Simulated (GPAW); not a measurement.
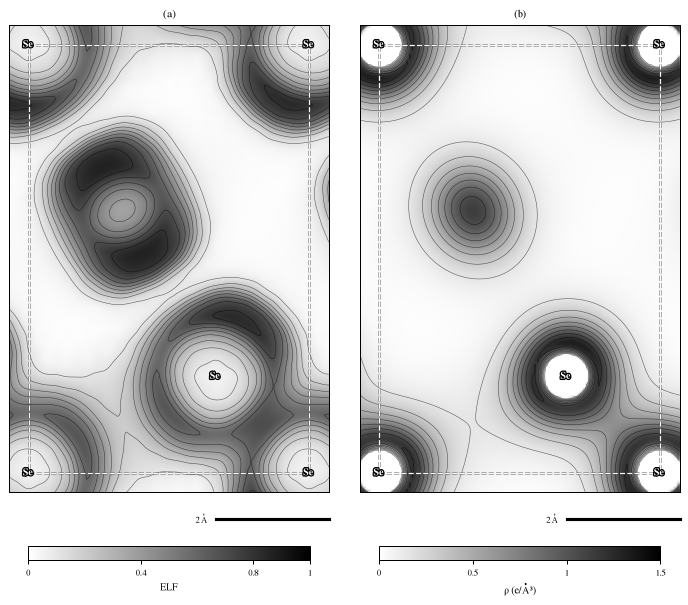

Figure. Se. (a) ELF; (b) valence charge density (pseudo) on the (110) plane of the conventional cell.

Space group P3₁21; not relaxed (largest force 0.4 eV/Å); computed pressure about 3 GPa in this cell.

Computed with GPAW Kohn-Sham DFT of a periodic cell, PBE, GPAW PAW data sets (gpaw-data 1.2.1) (GPAW).

In a PAW calculation such maps are meaningful between the atoms, not at the nuclei.

```
Se
1.0
     4.36620    0.00000    0.00000
    -2.18310    3.78124    0.00000
     0.00000    0.00000    4.95360
Se
3
Direct
  0.77460 0.77460 0.00000
  0.00000 0.22540 0.66667
  0.22540 0.00000 0.33333
```

Q: Read the bonding off the picture.

A: Atoms in the plane: Se. Atoms just off the plane (Se, 0.7 Å away) can leave unmarked features too. Se–Se (2.37 Å): ρ at the midpoint is about 0.66 e/Å³; the ELF peaks at about 0.70 between the atoms. Between the atoms the lowest density in this plane is 0.01 e/Å³. The ELF also peaks beside Se, away from the bonds: lone-pair regions.

Q: Metal or insulator at this level of theory?

A: It is gapped, with a Kohn–Sham gap of 1.2 eV on the k-point mesh (the band edges may lie off the mesh, which would make the gap smaller).

Run time: the PBE single point behind this (3 atoms in its input) needed 67 s of wall time on one thread of Arm Neoverse V1. The host was shared with other jobs, which can slow a run.
